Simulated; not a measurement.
# LiPt (001): surface energy and levels, part 3 of 3

This session takes LiPt and sets out to find the bulk's equilibrium cell, then cut the (001) surface, relax it and get its surface energy and levels.

DFT PBEsol, scalar-relativistic, plane waves, PAW. The steps go on from the part before.

## Step 10: All atoms of the slab relaxed

File input.yaml:

```yaml
crystal:
  lattice:
    - [2.7195975638, 0.0, 0.0]
    - [-1.3597987819, 2.3552405784, 0.0]
    - [0.0, 0.0, 25.5158751162]
  atoms:
    - { symbol: Li, position: [0.0, 0.0, 0.293934657] }
    - { symbol: Pt, position: [0.6666666667, 0.3333333333, 0.3763607942] }
    - { symbol: Li, position: [0.0, 0.0, 0.4587869314] }
    - { symbol: Pt, position: [0.6666666667, 0.3333333333, 0.5412130686] }
    - { symbol: Li, position: [0.0, 0.0, 0.6236392058] }
    - { symbol: Pt, position: [0.6666666667, 0.3333333333, 0.706065343] }
basis:
  ecutwfc: 420
kpoints:
  mp_grid: { grid: [15, 15, 1] }
hamiltonian:
  xc: pbesol
scf:
  occupations: { method: gaussian, width: 0.1 }
output:
  forces: true
  eigenvalues: true
  write_density: true
  write_potential: true
  elf: true
  volumetric_format: npy
relax:
  adjacent_minimum: "off"
  f_tol: 0.02
  max_steps: 60
efield:
  axis: 3
  dipole_correction: true
  ramp_width: 0.04
```

Launch:

```
> dft run input.yaml --threads 2 --pin off --max-ram 5632MiB --backend cpu --events-out ev --progress --plain --runs-dir out
```

What it wrote:

```text
Warning: RAYON_NUM_THREADS=2 ignored (pool sized by the plan → 2); use --threads N
Engine: dft, aarch64-unknown-linux-gnu
Pseudopotentials: kind: paw
Pseudopotential: Li, paw, valence charge 3, recommended cutoff 420 eV (normal), Li.paw
Pseudopotential: Pt, paw, valence charge 18, recommended cutoff 420 eV (normal), Pt.paw
Functional definition: PBEsol
  exchange = pbesol_x
  correlation = pbesol_c
Crystal: 6 atoms, lattice volume = 163.437 Å³
Basis set: ecut = 420 eV, 3235 PW (Γ), exchange–correlation on 40×40×360 points (8 copies of the dense FFT grid, shifted against one another)
Bands: 38, of which v1, the nominal top of the filled ones, is band 32 counted from 1 (31 counted from 0)
Symmetry: 6 space group operations
Space group: P3m1 (ITA 156), of the structure as read, at distance tolerance 5.5e-5 Å
k-points: 27 of 225 (time reversal used)
Non-local potential: Li, projectors of the file, l = 0: 3, l = 1: 2, l = 2: 1
Non-local potential: Pt, projectors of the file, l = 0: 3, l = 1: 2, l = 2: 2, l = 3: 1
PAW form: soft (Blöchl's): semilocal exchange-correlation on the pseudo side does not see the compensation charge
PAW frozen core: Pt, regenerated for the run's functional, and the local potential with it (the file was generated under x = pbe(κ = 0.804, μ = 0.2195149727645171), c = pbe(β = 0.06672455060314922))
PAW one-centre angular grid: Li, 110 points (default); XC on 64 Gauss nodes
PAW one-centre angular grid: Pt, 590 points (default); XC on 64 Gauss nodes
Initial density: superposition of atomic densities (neutral atoms: chi_scale 0, normalization atom), corrected by the library's trained network
Initial wavefunctions: pseudopotential atomic-orbital guess
Functional: x = pbesol(κ = 0.804, μ = 0.12345679012345678), c = pbesol(β = 0.046)
SCF iter   1: F=—  HF=-37762.676678 eV  |F-HF|=—  |Δ(HF+E_count)|=         —  Δρ=7.76e-3  dr2=1.20e0  ethr=1.77e-3  p=-0.062 e·Å  D=-6.89e-2 V/Å  ΔV_dip=1.76 eV  dr2_dipole=1.61e-1  V_vac-E_F(+/−)=5.49/3.73 eV  ⟨swp⟩=8.4  Hψ=4607  notcnv=0
efield: sawtooth ramp at fractional position 0.9800 (placed from the atoms, in the widest stretch of the axis that holds none; the zero of the levels goes with the place), width 0.0400; the density the first Hamiltonian is built on has a dipole p = -0.062 e·Å; the dipole correction subtracts the counter field D = -6.89e-2 V/Å, which shifts the + side's vacuum level by +1.76 eV against the − side's; the planar-averaged density in the ramp window peaks in size at 6.7e-5 e/Å³
preconditioner: auto → LDOS  [insulator: Δε(μ)=0.115 eV  Ē_g=6.318 eV  σ=0.100 eV  W_gap=0.51  n_scr=18 (ndim 8)  ℏωp=16.7 eV  f_vac=0.458  D(μ)=1.60/eV (n_scr^D=10)  ε∞_Penn≈8.0  β→1.0]
SCF iter   2: F=—  HF=-37765.842278 eV  |F-HF|=—  |Δ(HF+E_count)|=    3.17e0  Δρ=8.53e-2  dr2=2.20e2  ethr=1.77e-3  p=-0.145 e·Å  D=-1.61e-1 V/Å  ΔV_dip=4.11 eV  dr2_dipole=1.21e2  V_vac-E_F(+/−)=7.11/3.00 eV  ⟨swp⟩=2.9  Hψ=1886  notcnv=0  defer=33  recentre
SCF iter   3: F=—  HF=-37762.654896 eV  |F-HF|=—  |Δ(HF+E_count)|=    3.19e0  Δρ=6.60e-3  dr2=1.00e0  ethr=1.77e-3  p=-0.064 e·Å  D=-7.06e-2 V/Å  ΔV_dip=1.80 eV  dr2_dipole=1.70e-1  V_vac-E_F(+/−)=5.54/3.74 eV  ⟨swp⟩=2.7  Hψ=1810  notcnv=0  defer=6
SCF iter   4: F=—  HF=-37762.608442 eV  |F-HF|=—  |Δ(HF+E_count)|=   4.65e-2  Δρ=2.54e-3  dr2=1.29e-1  ethr=1.59e-3  p=-0.070 e·Å  D=-7.71e-2 V/Å  ΔV_dip=1.97 eV  dr2_dipole=2.14e-2  V_vac-E_F(+/−)=5.76/3.79 eV  ⟨swp⟩=1.2  Hψ=1248  notcnv=0  defer=7
SCF iter   5: F=—  HF=-37762.614846 eV  |F-HF|=—  |Δ(HF+E_count)|=   6.40e-3  Δρ=6.12e-3  dr2=6.34e-1  ethr=2.05e-4  p=-0.071 e·Å  D=-7.90e-2 V/Å  ΔV_dip=2.01 eV  dr2_dipole=1.48e-1  V_vac-E_F(+/−)=5.84/3.82 eV  ⟨swp⟩=1.8  Hψ=1219  notcnv=0  defer=18  recentre
SCF iter   6: F=—  HF=-37762.635979 eV  |F-HF|=—  |Δ(HF+E_count)|=   2.11e-2  Δρ=6.26e-3  dr2=7.68e-1  ethr=2.05e-4  p=-0.068 e·Å  D=-7.51e-2 V/Å  ΔV_dip=1.92 eV  dr2_dipole=1.85e-1  V_vac-E_F(+/−)=5.74/3.82 eV  ⟨swp⟩=1.9  Hψ=1334  notcnv=0  defer=19
SCF iter   7: F=—  HF=-37762.622694 eV  |F-HF|=—  |Δ(HF+E_count)|=   1.33e-2  Δρ=5.72e-3  dr2=6.40e-1  ethr=2.05e-4  p=-0.067 e·Å  D=-7.36e-2 V/Å  ΔV_dip=1.88 eV  dr2_dipole=1.78e-1  V_vac-E_F(+/−)=5.73/3.85 eV  ⟨swp⟩=1.4  Hψ=1188  notcnv=0  defer=19
SCF iter   8: F=—  HF=-37762.603156 eV  |F-HF|=—  |Δ(HF+E_count)|=   1.95e-2  Δρ=6.36e-4  dr2=4.54e-3  ethr=2.05e-4  p=-0.070 e·Å  D=-7.74e-2 V/Å  ΔV_dip=1.97 eV  dr2_dipole=6.57e-4  V_vac-E_F(+/−)=5.83/3.86 eV  ⟨swp⟩=1.3  Hψ=1037  notcnv=0  defer=19
SCF iter   9: F=—  HF=-37762.603133 eV  |F-HF|=—  |Δ(HF+E_count)|=   2.29e-5  Δρ=1.06e-3  dr2=2.44e-2  ethr=7.20e-6  p=-0.069 e·Å  D=-7.64e-2 V/Å  ΔV_dip=1.95 eV  dr2_dipole=7.45e-3  V_vac-E_F(+/−)=5.81/3.86 eV  ⟨swp⟩=1.8  Hψ=1490  notcnv=0  defer=22
SCF iter  10: F=—  HF=-37762.603471 eV  |F-HF|=—  |Δ(HF+E_count)|=   3.38e-4  Δρ=1.48e-3  dr2=3.85e-2  ethr=7.20e-6  p=-0.069 e·Å  D=-7.62e-2 V/Å  ΔV_dip=1.94 eV  dr2_dipole=7.96e-3  V_vac-E_F(+/−)=5.81/3.87 eV  ⟨swp⟩=1.2  Hψ=1010  notcnv=0  defer=22
SCF iter  11: F=—  HF=-37762.602864 eV  |F-HF|=—  |Δ(HF+E_count)|=   6.07e-4  Δρ=6.77e-4  dr2=9.43e-3  ethr=7.20e-6  p=-0.069 e·Å  D=-7.69e-2 V/Å  ΔV_dip=1.96 eV  dr2_dipole=3.28e-3  V_vac-E_F(+/−)=5.83/3.87 eV  ⟨swp⟩=1.3  Hψ=1017  notcnv=0  defer=22
SCF iter  12: F=—  HF=-37762.602754 eV  |F-HF|=—  |Δ(HF+E_count)|=   1.10e-4  Δρ=2.16e-4  dr2=1.00e-3  ethr=7.20e-6  p=-0.069 e·Å  D=-7.67e-2 V/Å  ΔV_dip=1.96 eV  dr2_dipole=3.75e-4  V_vac-E_F(+/−)=5.83/3.87 eV  ⟨swp⟩=1.1  Hψ=1023  notcnv=0  defer=22
SCF iter  13: F=—  HF=-37762.602739 eV  |F-HF|=—  |Δ(HF+E_count)|=   1.49e-5  Δρ=4.37e-5  dr2=4.64e-5  ethr=1.59e-6  p=-0.069 e·Å  D=-7.66e-2 V/Å  ΔV_dip=1.95 eV  dr2_dipole=1.96e-5  V_vac-E_F(+/−)=5.83/3.87 eV  ⟨swp⟩=1.5  Hψ=1080  notcnv=0  defer=22
SCF iter  14: F=—  HF=-37762.602738 eV  |F-HF|=—  |Δ(HF+E_count)|=   1.12e-6  Δρ=3.37e-5  dr2=2.63e-5  ethr=7.37e-8  p=-0.069 e·Å  D=-7.65e-2 V/Å  ΔV_dip=1.95 eV  dr2_dipole=1.05e-5  V_vac-E_F(+/−)=5.83/3.87 eV  ⟨swp⟩=1.6  Hψ=1231  notcnv=0  defer=22
SCF iter  15: F=-37762.602733 eV  HF=-37762.602738 eV  |F-HF|=4.82e-6  |Δ(HF+E_count)|=   2.62e-7  Δρ=1.28e-5  dr2=3.55e-6  ethr=1.59e-8  p=-0.069 e·Å  D=-7.65e-2 V/Å  ΔV_dip=1.95 eV  dr2_dipole=1.32e-6  V_vac-E_F(+/−)=5.83/3.87 eV  ⟨swp⟩=15.3  Hψ=8254  notcnv=0
SCF 1 converged in 15 iterations: F = -37762.602733 eV  dr2 = 3.55e-6
relax step   1: F+E_penalty+E_count = -37762.60273306 eV  Δ(F+E_penalty+E_count) = +0.000e0 eV  max|allowed force component| = 5.216e-1 eV/Å  Δτ_max = 0.0000 Å  (15 SCF iters, dr2 threshold 1.00e-5 eV, accepted)
[... 14 lines left out ...]
relax step   2: F+E_penalty+E_count = -37762.64389136 eV  Δ(F+E_penalty+E_count) = -4.116e-2 eV  max|allowed force component| = 1.285e-1 eV/Å  Δτ_max = 0.0853 Å  (8 SCF iters, dr2 threshold 1.70e-5 eV, accepted)
[... 10 lines left out ...]
relax step   3: F+E_penalty+E_count = -37762.64689434 eV  Δ(F+E_penalty+E_count) = -3.003e-3 eV  max|allowed force component| = 2.374e-2 eV/Å  Δτ_max = 0.0327 Å  (6 SCF iters, dr2 threshold 1.03e-6 eV, accepted)
[... 9 lines left out ...]
relax step   4: F+E_penalty+E_count = -37762.64696466 eV  Δ(F+E_penalty+E_count) = -7.032e-5 eV  max|allowed force component| = 4.352e-3 eV/Å  Δτ_max = 0.0048 Å  (6 SCF iters, accepted)
WARN: The output density's exchange-correlation potential varies sharply where the density is thin. Do not read a vacuum level from v_tot or v_xc, or from such a field of the output density. On a cell that repeats whose density bears no net charge and no dipole along the vacuum's axis use v_es (v_loc + v_h of the components); under efield.dipole_correction with no amplitude use v_es + v_field, which holds any external_charges[].barrier, or the levels of the report's work_function block, which leave it out; under a non-zero efield.amplitude the vacuum is tilted and has no level; on a cell that repeats and bears such a dipole with no correction it is tilted too, and efield.dipole_correction with no amplitude gives each side of its ramp a level where efield: is served; in a cell that repeats whose density bears a net charge (total_charge, or a fill off its count) it is curved and has none; of a slab under crystal.periodic whose density bears no net charge use v_es, which has a level on each side, short of where the two are joined; of another it falls or rises all the way out and has none; of a slab beside external_charges read slab_vacuum_level instead, which it has where they leave it neutral. The grid or the basis barely resolves most such structure, and the values can differ between equally converged runs; as a rule a tighter scf.convergence.dr2_threshold does not remove it. Where the density itself ripples (under the LDA too) a higher basis.ecutwfc lessens it. The files hold the spikes' plane waves up to the density's cutoff. Files: v_tot_of_output_density and the like, and their columns of v_z.tsv (output.write_potential); v_xc_of_output_density and the like, and their columns of v_comp_z.tsv (output.write_potential_components). Measured: with its Gaussian average of σ = 0.25 Å subtracted twice, the exchange-correlation potential is over 0.1 eV at 111 of the grid points where the equally averaged density (valence and model cores) is under 1e-3 e/Å³, and 0.641 eV at the most among them, at an averaged density of 2.4e-8 e/Å³. The input density's (outcome.potential() and, of a run that writes arrays, v_tot and v_xc) is over 0.1 eV, so measured, at 225 points of its own thin density, 0.342 eV at the most. See output.write_potential in the manual, Limitations
SCF converged after 6 iterations
Free energy (F): -37762.646965 eV
Harris-Foulkes:  -37762.646965 eV  (|F-HF|=2.64e-8)
Internal energy: -37762.628274 eV  (E = F + TS)
E sigma→0 (E₀):  -37762.637620 eV
Entropy (-TS):   -0.018690 eV (-3.115 meV/atom)
Fermi energy:    4.653317 eV
Dipole field:    D = -0.077379 V/Å  (p = -0.069890 e·Å, saw-weighted, corrected)
Work function:   Φ+ = 5.7802 eV   Φ− = 3.8058 eV
Levels:          The Fermi level and band energies are counted from a zero that moves with the ramp; work functions are not
--- Per-component energies (eV) ---
  E_band       = -1613.797342
  E_kinetic    = 1983.534869
  E_local      = -71875.053563  (includes V_loc(G=0)·N_el)
  E_nonlocal   = 508.930406
  E_hartree    = 34812.696018
  E_xc         = -813.650085
  E_vxc        = -949.493218  (∫ρ·V_xc dr)
  E_paw        = -28008.641337  (= ΣΔE_a)
  E_vpaw       = -910.653392  (= ΣTr[D̂ρ^β])
  E_aug_tail   = 0.000540  (compensation charges beyond the density's cutoff)
  E_efield     = 0.002704  (sawtooth field / dipole correction)
  E_vefield    = 3.534608  (∫n·V_field dr)
  E_ewald      = 25628.691231
  E_core_change = 0.860944  (= ΣΔE_core)
  E_smearing   = -0.018690  (= −TS)
  E_closure    = -0.000000  (closes the sum)
  Σ components = -37762.646965   (vs F -37762.646965, Δ=0.00e0)
--- Forces (eV/Å), atoms counted from 1 ---
  atom   1  Li     0.00000000     0.00000000     0.00193340
  atom   2  Pt    -0.00000000    -0.00000000    -0.00003060
  atom   3  Li    -0.00000000     0.00000000    -0.00126876
  atom   4  Pt     0.00000000    -0.00000000    -0.00435983
  atom   5  Li    -0.00000000    -0.00000000     0.00364774
  atom   6  Pt    -0.00000000    -0.00000000     0.00003364
  max |Σ_I F_I| component: 4.44e-5 eV/Å
--- Band table (eV; the first three rows and the last of 27) ---
  k-point 0: bands = ["-93.8544", "-93.7766", "-92.9752", "-47.9138", "-47.8830", "-47.8830", "-47.8298", "-47.8298", "-47.7713", "-47.0841", "-47.0841", "-46.8398", "-41.1613", "-40.3967", "-39.7871", "-3.8567", "-3.6914", "-2.7283", "-0.0798", "0.4446", "1.1457", "1.1457", "1.2097", "1.2097", "1.5555", "1.9514", "1.9514", "2.3731", "3.5427", "3.5427", "3.5747", "3.6859", "3.6859", "4.5569", "4.6123", "4.6123", "5.6421", "8.2119"]
[... 3 lines left out ...]
--- Relaxed structure (4 steps of the walk, 4 accepted, 0 SCFs on fresh bases) ---
  F+E_penalty+E_count = -37762.64696466 eV   max|allowed force component| = 4.352e-3 eV/Å
  atoms:
    - { symbol: Li, position: [-2.4031141062940144e-17, -7.688849898827188e-34, 0.29633753364238347] }
    - { symbol: Pt, position: [0.6666666666666667, 0.33333333333333337, 0.37472033844850955] }
    - { symbol: Li, position: [-2.833284595110621e-17, 7.609349235176102e-35, 0.4584144965012694] }
    - { symbol: Pt, position: [0.6666666666666667, 0.33333333333333337, 0.5400658595364187] }
    - { symbol: Li, position: [-2.3968120019875132e-17, 4.099962796863539e-34, 0.6260827414444997] }
    - { symbol: Pt, position: [0.6666666666666667, 0.33333333333333337, 0.7043790304269196] }
```

It took 35 s on 2 threads of Arm Neoverse V2, shared host; peak memory 0.46 GiB.

Step by step:

```
step  energy from step 1 (eV/cell)  largest force component (eV/Å)
   1                        0.0000                          0.5216
   2                       -0.0412                          0.1285
   3                       -0.0442                          0.0237
   4                       -0.0442                          0.0044
```

Step 1 is the start.

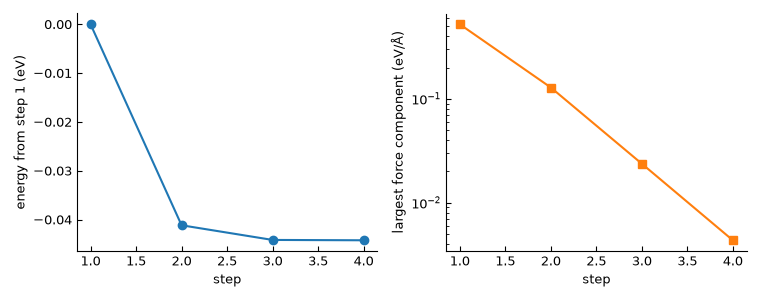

Energy and largest force along the relaxation.

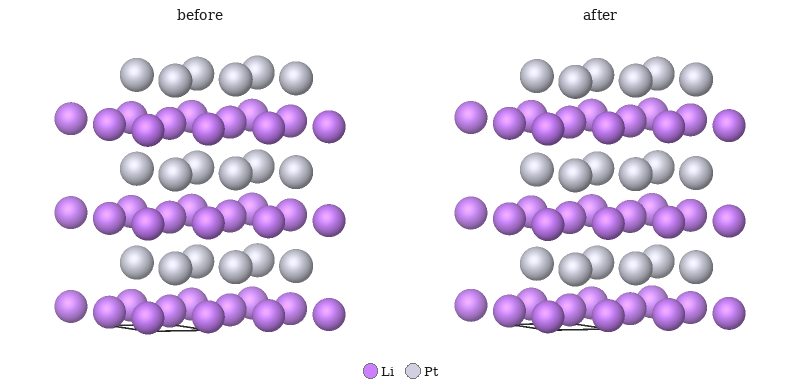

The structure before (left) and after (right) the relaxation, drawn at the same scale. The change is too small to see at this scale.

This gives work function 5.78 eV (top face), 3.81 eV (bottom face); dipole along +c -0.070 e·Å per cell.

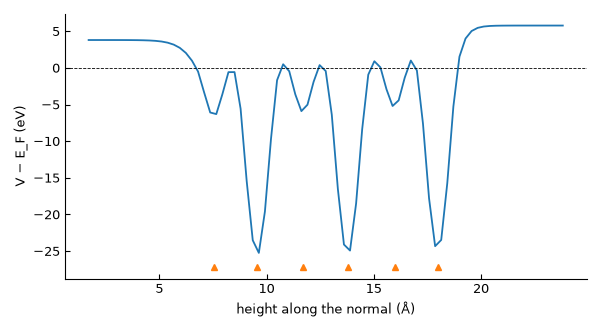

Plane-averaged electrostatic potential energy of an electron across the slab, counted from the Fermi level; triangles mark the atomic planes. The flat parts are the vacuum levels.

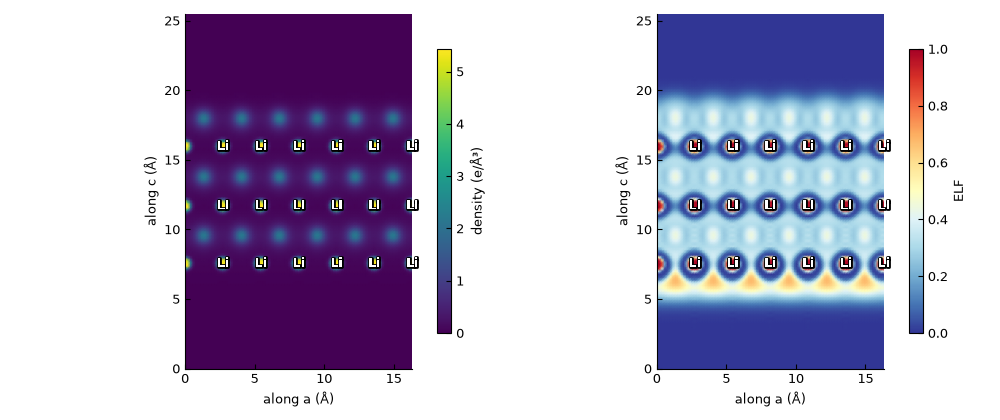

Density (left) and ELF (right) in a lattice plane of the grid's cell (edges 2.72 and 25.52 Å, at 0.000 of the third edge), which holds Li. Only atoms in the plane are labelled; the density scale stops at 5.43 e/Å³. Both are smooth fields of the valence electrons: close to the nuclei they are not physical.

Outside the cores ELF peaks at 0.73 outside the outer layer, 1.9 Å from Li; 0.51 between the atoms, 1.4 Å from Pt.

## Step 11: Changing settings: xc_grid 3, xc rpbe, accuracy low, ecutwfc left out

input.yaml, as its differences from that of step 10:

```diff
@@ -13,3 +13,3 @@
 basis:
-  ecutwfc: 420
+  xc_grid: 3
 kpoints:
@@ -17,3 +17,3 @@
 hamiltonian:
-  xc: pbesol
+  xc: rpbe
 scf:
@@ -23,6 +23,2 @@
   eigenvalues: true
-  write_density: true
-  write_potential: true
-  elf: true
-  volumetric_format: npy
 relax:
@@ -35 +31,2 @@
   ramp_width: 0.04
+accuracy: low
```

Launch:

```
> dft run input.yaml --threads 2 --pin off --max-ram 5632MiB --backend cpu --events-out ev --progress --plain --runs-dir out
```

What it wrote, cut to the lines that bear on the results:

```text
Warning: RAYON_NUM_THREADS=2 ignored (pool sized by the plan → 2); use --threads N
[...]
[... 3 set-up lines as earlier in the session ...]
Functional definition: RPBE
[...]
Crystal: 6 atoms, lattice volume = 163.437 Å³
[...]
  atoms:
    - { symbol: Li, position: [-3.3360772480926376e-17, -1.2402103529570593e-33, 0.2903183774190202] }
    - { symbol: Pt, position: [0.6666666666666667, 0.33333333333333337, 0.3713920402151136] }
    - { symbol: Li, position: [-3.0152021607039266e-17, 2.6167075578874215e-33, 0.4572408271481918] }
    - { symbol: Pt, position: [0.6666666666666667, 0.33333333333333337, 0.5410808041706857] }
    - { symbol: Li, position: [-1.809325681678495e-17, 7.904637414451586e-34, 0.6298730004403821] }
    - { symbol: Pt, position: [0.6666666666666667, 0.33333333333333337, 0.710094950606607] }
```

It took 26 s on 2 threads of Arm Neoverse V2, shared host; peak memory 0.49 GiB.

| run | ending | energy change | gap (eV) | force (eV/Å) | cycles | time |
| --- | --- | --- | --- | --- | --- | --- |
| step 10 | converged | - | 0.00 | 0.00 | - | 35 s |
| variant | converged | not comparable | 0.00 | 0.01 | - | 26 s |

Total energies don't compare across a change of functional.

## Step 12: Surface energy and levels of (001)

γ = (E_slab − N E_bulk) / (2A); here N = 6 and A = 6.41 Å².

|  | as cut | relaxed |
| --- | --- | --- |
| surface energy, mean of both faces | 1.58 J/m² | 1.52 J/m² |
| work function | 5.83 eV (top face), 3.87 eV (bottom face) | 5.78 eV (top face), 3.81 eV (bottom face) |
| dipole along +c (e·Å/cell) | -0.069 | -0.070 |

How the layers moved (bottom to top):

```
plane  atoms  spacing to the next, as cut (Å)  relaxed (Å)  change (%)  rumpling (Å)
    1     Li                            2.103        2.000        -4.9         0.000
    2     Pt                            2.103        2.136        +1.5         0.000
    3     Li                            2.103        2.083        -0.9         0.000
    4     Pt                            2.103        2.195        +4.4         0.000
    5     Li                            2.103        1.998        -5.0         0.000
    6     Pt                                                                   0.000
```

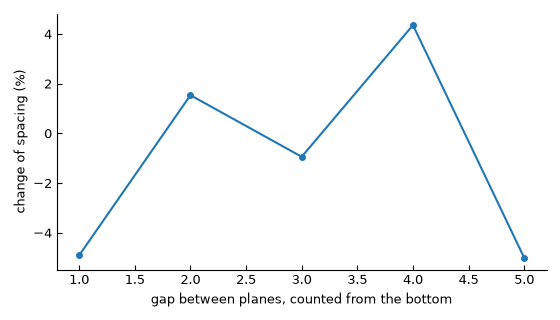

Change of each interlayer spacing on relaxation.

## Step 13: Results

What follows sums up all 3 parts. Changes of volume or cell count from the first structure of part 1.

```
                                                                     quantity                                                                       value
                                                           bulk: relaxed cell  a = 2.720 Å, b = 2.720 Å, c = 4.206 Å, α = 90.00°, β = 90.00°, γ = 120.00°
                                                   bulk: space group (0.01 Å)                                                             P-6m2 (No. 187)
                                                                 bulk: volume                                                               13.47 Å³/atom
bulk: formation energy (elements from runs with the same settings, not shown)                                                               -0.57 eV/atom
                                    surface energy, (001), cut with Pt on top                                                                   1.52 J/m²
                                     work function, (001), cut with Pt on top                                   5.78 eV (top face), 3.81 eV (bottom face)
```

What this shows: The bulk's relaxed volume is 1.1 % smaller than at the start. The start is a reported cell, which holds thermal expansion that this zero-temperature run lacks. The outermost spacing of (001) contracts by 5.0 %, and relaxation gains 0.058 J/m² a face. The runs treat Pt without spin-orbit coupling.
